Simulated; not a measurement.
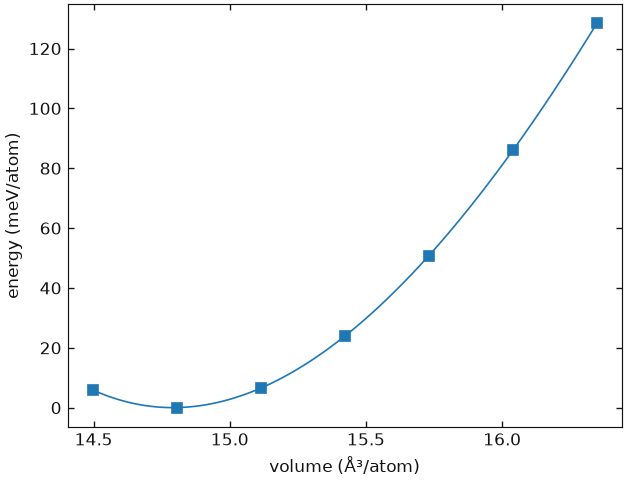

Plotted: energy against volume for IrPt₃, space group Pm-3m (No. 221).

Structure:
```cif
data_structure
_symmetry_space_group_name_H-M 'P 1'
_symmetry_Int_Tables_number 1
_cell_length_a 3.9513
_cell_length_b 3.9513
_cell_length_c 3.9513
_cell_angle_alpha 90.000
_cell_angle_beta 90.000
_cell_angle_gamma 90.000
_cell_volume 61.69
loop_
_atom_site_label
_atom_site_type_symbol
_atom_site_fract_x
_atom_site_fract_y
_atom_site_fract_z
_atom_site_occupancy
Pt1 Pt 0.50000 0.50000 0.00000 1
Pt2 Pt 0.50000 0.00000 0.50000 1
Pt3 Pt 0.00000 0.50000 0.50000 1
Ir1 Ir 0.00000 0.00000 0.00000 1
```

Calculation: all-electron LAPW DFT, no spin polarisation; energies at scaled volumes of the given cell, shape and fractions fixed, counted from the fit's minimum, third-order Birch-Murnaghan fit. Level: PBEsol.

- k mesh: 7×7×7
- occupations: Fermi–Dirac
- smearing width: 0.05 eV
- potentials: all electron LAPW, scalar relativistic
- program settings: basis error eV/atom 0.001

From this curve and the settings, what does the calculation give for the pressure at the same points?

The pressure falls from 6.56 GPa at volume 14.50 Å³/atom to −23.77 GPa at 16.35 Å³/atom, and changes sign near 14.79 Å³/atom.

```tsv
volume (Å³/atom)	pressure (GPa)
14.50	6.56
14.81	-0.30
15.11	-6.32
15.42	-11.60
15.73	-16.22
16.04	-20.25
16.35	-23.77
```

Keep in mind: spin-orbit coupling left out, heavy elements.

Cost: the PBEsol equation of state behind this (4 atoms in its input) took 2.6 min of wall time on 2 threads of AMD EPYC 7R13 (Zen 3). The host was shared, and the program was a development build.
